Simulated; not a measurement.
The system is Gd2InNi2, space group Cmmm.

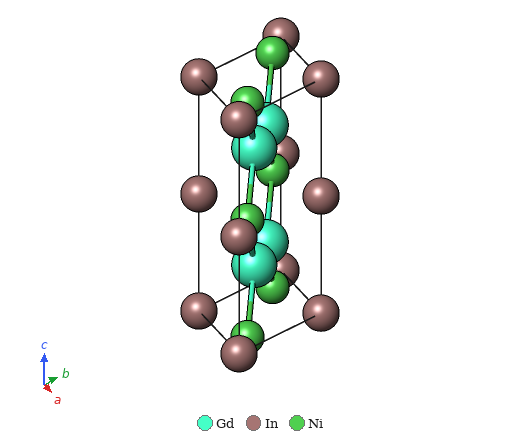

The structure (gadolinium teal, indium brown, nickel green). Bonds to atoms that aren't drawn are left out. Some periodic images of atoms are drawn too.

```cif
data_structure
_symmetry_space_group_name_H-M 'P 1'
_symmetry_Int_Tables_number 1
_cell_length_a 7.3786
_cell_length_b 7.3786
_cell_length_c 7.5253
_cell_angle_alpha 90.000
_cell_angle_beta 90.000
_cell_angle_gamma 149.559
_cell_volume 207.58
loop_
_atom_site_label
_atom_site_type_symbol
_atom_site_fract_x
_atom_site_fract_y
_atom_site_fract_z
_atom_site_occupancy
Gd1 Gd 0.36298 0.63702 0.25000 1
Gd2 Gd 0.36298 0.63702 0.75000 1
Gd3 Gd 0.63702 0.36298 0.25000 1
Gd4 Gd 0.63702 0.36298 0.75000 1
In5 In 0.00000 0.00000 0.00000 1
In6 In 0.00000 0.00000 0.50000 1
Ni7 Ni 0.20031 0.79969 0.00000 1
Ni8 Ni 0.20031 0.79969 0.50000 1
Ni9 Ni 0.79969 0.20031 0.00000 1
Ni10 Ni 0.79969 0.20031 0.50000 1
```

Computed with an electronic-structure code: PBEsol with U = 6 eV on Gd f; plane-wave spin-polarised DFT, collinear, default PAW files, self-consistent single point. Settings: cutoff 420 eV, 10×10×5 k-mesh, Fermi-Dirac occupations, smearing width 0.1 eV, search for lower states off, initial order antiferro q=(0,0,1/2) +-+-+--+, supercell matrix ([1, 0, 0], [0, 1, 0], [0, 0, 2]), start orbitals atoms, PAW set soft 2, starting moments 7 -7 7 -7 0 0 1 -1 -1 1 μB. Functional: PBEsol with U = 6 eV on Gd f. The cell is a computed entry of a database, at its computed volume; whether it is the phase that this substance takes at low temperature was not checked, so the results belong to this structure alone. The program's own search for lower states was off in the run that this rests on. The 4f shell is half filled, so it carries no orbital moment to first order.

Give the site moment at this level of theory.

By Hund's rule a half-filled 4f shell holds seven parallel spins, so Gd carries about 7 μB. Opposed moments of equal size cancel, so the cell has no net moment. Symmetry leaves 3 kinds of site among the 10 atoms, and equivalent atoms carry values of equal size. Of the site moment by atom, the largest in size is 7.06 μB, on Gd1.

Site moment by atom:

| atom | site moment (μB) |
| --- | --- |
| Gd1 | 7.06 |
| Gd2 | -7.06 |
| Gd3 | 7.06 |
| Gd4 | -7.06 |
| In5 | 0.00 |
| In6 | 0.00 |
| Ni7 | 0.00 |
| Ni8 | 0.00 |
| Ni9 | 0.00 |
| Ni10 | 0.00 |

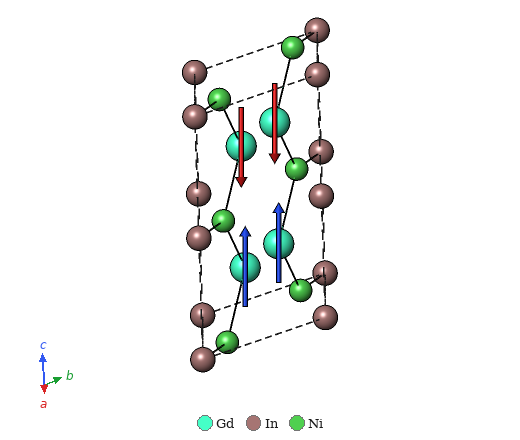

Site moment as arrows, the longest 7.06 μB. Up and down stand for the sign. Arrows give size and sign along the axis of quantisation, drawn up and down the page. The two directions have two colours.

Cost of the run (SCF, PBEsol+U, spin-polarised, Gd2InNi2, 10 atoms, k-mesh 10×10×5, cutoff 420 eV): 1.7 min of wall time on 4 threads of Arm Neoverse V1, shared host.

[Logs and program files are shortened in this print: banners, set-up blocks, solver, clock and traceback lines can be left out without a mark of their own.]

[Logs are printed without paths, hosts, clocks, repeated set-up lines and the standing remarks that a program may print on its own settings, such as how far it seeks lower states.]

[Hosts, paths, dates, database ids (printed as entryN), source tags and the programs' standing remarks are cut or masked in the printed files.]

[Where a cell is said to come from a database of computed structures, the database is the Materials Project.]
